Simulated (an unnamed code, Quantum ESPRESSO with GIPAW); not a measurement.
# ¹⁷O MAS NMR of SrLi₂SiO₄ at two fields

SrLi₂SiO₄, trigonal, space group P3₁21 (No. 152). GIPAW with PBEsol, as programmed for Quantum ESPRESSO, gave the shielding tensors, after the atoms had been relaxed in the given cell. The field gradients at the nuclei come from a PBEsol calculation by the unnamed code on the same atoms. ¹⁷O has spin 5/2. Drawn is its central transition under fast spinning, to second order in the quadrupolar coupling, with 0.48 ppm of broadening; dotted lines mark the isotropic shifts.

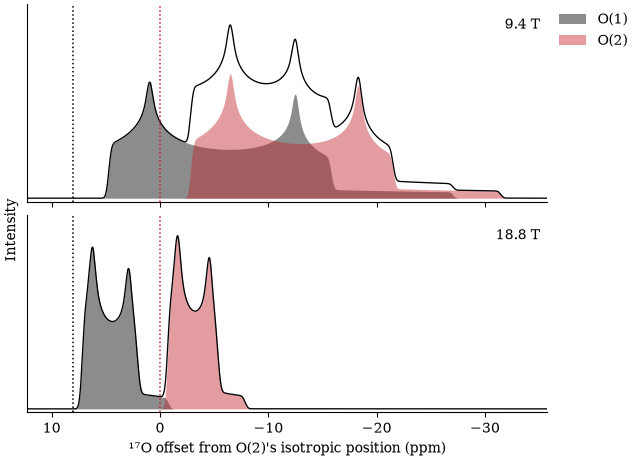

| site | neighbours | atoms in the computed cell | offset (ppm) | C_Q (MHz) | η |
| --- | --- | --- | --- | --- | --- |
| O(1) | one Si, two Li and two Sr at 1.66 to 2.68 Å | 6 | 8.0 | 2.62 | 0.19 |
| O(2) | one Si, two Li and two Sr at 1.65 to 2.72 Å | 6 | 0.0 | 2.48 | 0.20 |

The steps and horns of the line aren't separate sites; they belong to crystallites turned differently against the field. In silica, couplings of ¹⁷O computed this way come out about a tenth above measured ones. The second-order effect pulls the line to the right of its isotropic position, the centre of gravity of O(1) by 14.1 ppm at 9.4 T and by 3.5 ppm at 18.8 T. In ppm it falls with the square of the field, so the line also narrows by the same factor, 4.0.

Measured cost of this study's runs, whether or not they are used above (PBEsol, SrLi2SiO4, 24 atoms), on shared hosts:

| program | run | k-mesh | cutoff | hardware | wall time |
| --- | --- | --- | --- | --- | --- |
| unnamed code | SCF and fields at the nuclei | 4×4×2 | 420 eV | 4 threads of Arm Neoverse V2 | 4 s |

Each time is that of one step. Some steps read the files of earlier runs, which need not all be listed here.

[This study's Quantum ESPRESSO runs used a patched development version (8.0dev).]
